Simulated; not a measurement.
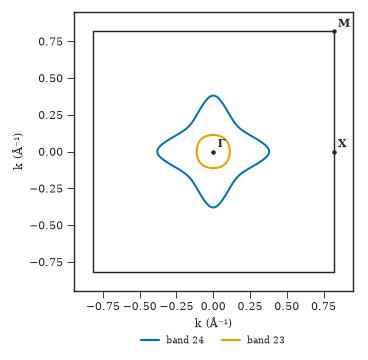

Constant-energy contours of a YBrO monolayer (space group of the slab cell P4/nmm), 0.10 eV below the valence-band maximum (one colour a band).

Theory: DFT PBE, scalar-relativistic, plane waves, PAW; levels and slopes on a dense k mesh at the converged density. No spin polarisation. k mesh for the levels: 56×56×1. The geometry was not relaxed. The cell comes from a database of computed structures, not from a measurement.

Masses come from a second pass at points close to the extrema; at the energies drawn a band may no longer be parabolic.

Describe the band extrema that these surfaces surround.

Band 24 forms the valence edge; band 23 meets it there. Within this energy: one maximum at Γ, two bands meeting there, with masses of 0.44 and 3.15 mₑ for the two bands, each the same along x and y.

And the gap?

The gap is direct, 4.70 eV at this level of theory, which underestimates gaps and can reorder valleys that lie close.

Spin-orbit coupling, left out here, can change the gap, its kind, the place of the band edges and the masses, since the compound holds Y and Br.

Timing: the run behind this (6 atoms in its input) needed 2.3 min of wall time on 2 threads of Arm Neoverse V1, with a peak memory of 1.8 GiB. Launch command: `dft run input.yaml --threads 2 --pin off --max-ram 5120MiB --backend cpu --events-out ev --progress --plain --runs-dir out`. The host was shared, so the time is rough. The program was a development build.
